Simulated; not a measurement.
Single-point calculation, with input and output: Mg

- system: Mg (Fm-3m, 1 atom in the cell)
- method: DFT, PBE, plane waves, PAW, no spin polarisation

The structure derives from a Materials Project entry. Figures and captions count atoms from 1; the log counts them from 0 in places.

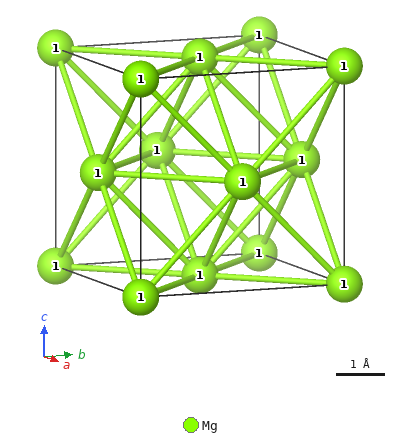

*The structure as given in the input (ball-and-stick view of the cell 4 times as large as that of the calculation, set on its symmetry axes, seen slightly off an axis; atoms are numbered from 1 in the order of the input).*

Near neighbours in the crystal (not all of them lie inside the picture): Mg has 12 Mg at 3.26 Å.

## Input
```yaml
crystal:
  lattice:
    - [0.0, 2.3054431212, 2.3054431212]
    - [2.3054431212, 0.0, 2.3054431212]
    - [2.3054431212, 2.3054431212, 0.0]
  atoms:
    - { symbol: Mg, position: [0.0, 0.0, 0.0] }
basis:
  ecutwfc: 420
  xc_grid: 3
kpoints:
  mp_grid: { grid: [16, 16, 16] }
hamiltonian:
  xc: pbe
scf:
  occupations: { method: gaussian, width: 0.1 }
output:
  forces: true
  eigenvalues: true
  stress: true
```

Machine: 1 thread of Arm Neoverse V1, 24 GiB of memory available, shared host.

Run as:
```bash
dft run input.yaml --threads 1 --pin off --max-ram 2560MiB --backend cpu --events-out ev --progress --plain --runs-dir out
```

## Log
```
Engine: dft, aarch64-unknown-linux-gnu
Pseudopotentials: kind: paw
Pseudopotential: Mg, paw, valence charge 10, recommended cutoff 420 eV (normal), Mg.paw
Functional definition: PBE
  parameter kappa = 0.804
  parameter beta = 0.06672455060314922
  exchange = pbe_x(kappa = kappa, mu = beta*pi^2/3)
  correlation = pbe_c(beta = beta)
Crystal: 1 atoms, lattice volume = 24.507 Å³
Basis set: ecut = 420 eV, 531 PW (Γ), exchange–correlation on 72×72×72 points (27 copies of the dense FFT grid, shifted against one another)
Bands: 9, of which v1, the nominal top of the filled ones, is band 5 counted from 1 (4 counted from 0)
Symmetry: 48 space group operations
Space group: Fm-3m (ITA 225), of the structure as read, at distance tolerance 2.9e-5 Å
k-points: 145 of 4096
Non-local potential: Mg, projectors of the file, l = 0: 3, l = 1: 2, l = 2: 1
PAW form: soft (Blöchl's): semilocal exchange-correlation on the pseudo side does not see the compensation charge
PAW one-centre angular grid: Mg, 110 points (default); XC on 64 Gauss nodes
Initial density: superposition of atomic densities (neutral atoms: chi_scale 0, normalization atom), corrected by the library's trained network
Initial wavefunctions: pseudopotential atomic-orbital guess
Functional: x = pbe(κ = 0.804, μ = 0.2195149727645171), c = pbe(β = 0.06672455060314922)
SCF iter   1: F=—  HF=-1923.780936 eV  |F-HF|=—  |Δ(HF+E_count)|=         —  Δρ=5.22e-4  dr2=4.27e-5  ethr=1.77e-3  ⟨swp⟩=5.5  Hψ=9139  notcnv=0
preconditioner: auto → none  [metal: Δε(μ)=0.067 eV  Ē_g=9.487 eV  σ=0.100 eV  W_gap=0.35  n_scr=0 (ndim 8)  ℏωp=10.6 eV  f_vac=0.000  D(μ)=0.54/eV (n_scr^D=0)]
SCF iter   2: F=—  HF=-1923.781054 eV  |F-HF|=—  |Δ(HF+E_count)|=   1.18e-4  Δρ=3.06e-4  dr2=1.28e-5  ethr=4.27e-7  ⟨swp⟩=2.6  Hψ=3287  notcnv=0
SCF iter   3: F=—  HF=-1923.781063 eV  |F-HF|=—  |Δ(HF+E_count)|=   8.24e-6  Δρ=1.05e-4  dr2=1.78e-6  ethr=1.28e-7  ⟨swp⟩=2.0  Hψ=1880  notcnv=0
iter 4 did not close the SCF: its close was put off for the readings that it lacked (scf_convergence_deferred on its scf_iter line)
SCF iter   4: F=-1923.781064 eV  HF=-1923.781064 eV  |F-HF|=4.96e-8  |Δ(HF+E_count)|=   1.78e-6  Δρ=1.76e-5  dr2=2.29e-8  ethr=1.78e-8  ⟨swp⟩=1.9  Hψ=1447  notcnv=0
iter 5 did not close the SCF: its close was put off for the readings that it lacked (scf_convergence_deferred on its scf_iter line)
SCF iter   5: F=-1923.781064 eV  HF=-1923.781064 eV  |F-HF|=1.52e-9  |Δ(HF+E_count)|=   3.13e-8  Δρ=3.17e-6  dr2=8.15e-10  ethr=2.29e-10  ⟨swp⟩=2.0  Hψ=1880  notcnv=0
SCF iter   6: F=-1923.781064 eV  HF=-1923.781064 eV  |F-HF|=4.80e-11  |Δ(HF+E_count)|=  9.38e-10  Δρ=5.25e-7  dr2=2.63e-11  ethr=8.15e-12  ⟨swp⟩=1.2  Hψ=3851  notcnv=0
SCF 1 converged in 6 iterations: F = -1923.781064 eV  dr2 = 2.63e-11
  greatest PAW one-centre occupation: 1.000 electrons in one spin orbital (limit 2), on the Mg atom at site 0 (counted from 0), in its partial waves of l = 0
```

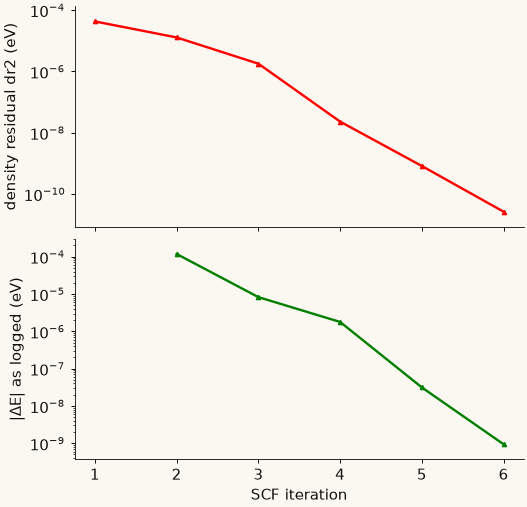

*Convergence of the self-consistent field: density residual dr2 and size of the energy change against the SCF iteration.*

The residual falls at every step.

```
SCF converged after 6 iterations
Free energy (F): -1923.781064 eV
Harris-Foulkes:  -1923.781064 eV  (|F-HF|=4.80e-11)
Internal energy: -1923.778340 eV  (E = F + TS)
E sigma→0 (E₀):  -1923.779702 eV
Entropy (-TS):   -0.002724 eV (-2.724 meV/atom)
Fermi energy:    5.112064 eV
--- Per-component energies (eV) ---
  E_band       = -363.196459
  E_kinetic    = 74.420697
  E_local      = -1645.948711  (includes V_loc(G=0)·N_el)
  E_nonlocal   = 95.741611
  E_hartree    = 588.782774
  E_xc         = -28.147726
  E_vxc        = -36.299748  (∫ρ·V_xc dr)
  E_paw        = -292.708338  (= ΣΔE_a)
  E_vpaw       = -28.675667  (= ΣTr[D̂ρ^β])
  E_aug_tail   = -0.000003  (compensation charges beyond the density's cutoff)
  E_ewald      = -715.918643
  E_smearing   = -0.002724  (= −TS)
  E_closure    = -0.000000  (closes the sum)
  Σ components = -1923.781064   (vs F -1923.781064, Δ=0.00e0)
--- Forces (eV/Å), atoms counted from 1 ---
  atom   1  Mg     0.00000000     0.00000000    -0.00000000
  max |Σ_I F_I| component: 2.16e-32 eV/Å
--- Stress (GPa, compression-positive) ---
       -1.831774      -0.000000       0.000000
        0.000000      -1.831774       0.000000
        0.000000       0.000000      -1.831774
  P = ⅓ Tr σ = -1.8318 GPa (-18.318 kbar)
--- Band table (eV; the first three rows and the last of 145) ---
  k-point 0: bands = ["-70.9624", "-37.7040", "-37.7040", "-37.7040", "-1.5266", "17.0605", "17.0605", "17.0605", "18.6803"]
  k-point 1: bands = ["-70.9624", "-37.7049", "-37.7041", "-37.7041", "-1.4431", "15.6793", "16.8325", "16.8325", "18.8062"]
  k-point 2: bands = ["-70.9621", "-37.7076", "-37.7045", "-37.7045", "-1.1934", "13.6947", "16.4353", "16.4353", "18.5760"]
  k-point 144: bands = ["-70.9597", "-37.7203", "-37.7203", "-37.7135", "6.5318", "6.5318", "7.0938", "8.3017", "19.5523"]
```

## Summary

```csv
quantity,value
outcome,converged
space group (tolerance 0.01 Å),Fm-3m (225)
electrons treated,10
free energy,−1923.7811 eV
Fermi energy,5.112 eV
gap on the k-point mesh,none (metallic)
pressure,−1.83 GPa
largest force (length of the vector),under 0.001 eV/Å
wall time,1.8 s
peak memory,0.29 GiB
```

## Notes

Settings chosen away from the usual ones: basis.xc_grid set to 3.
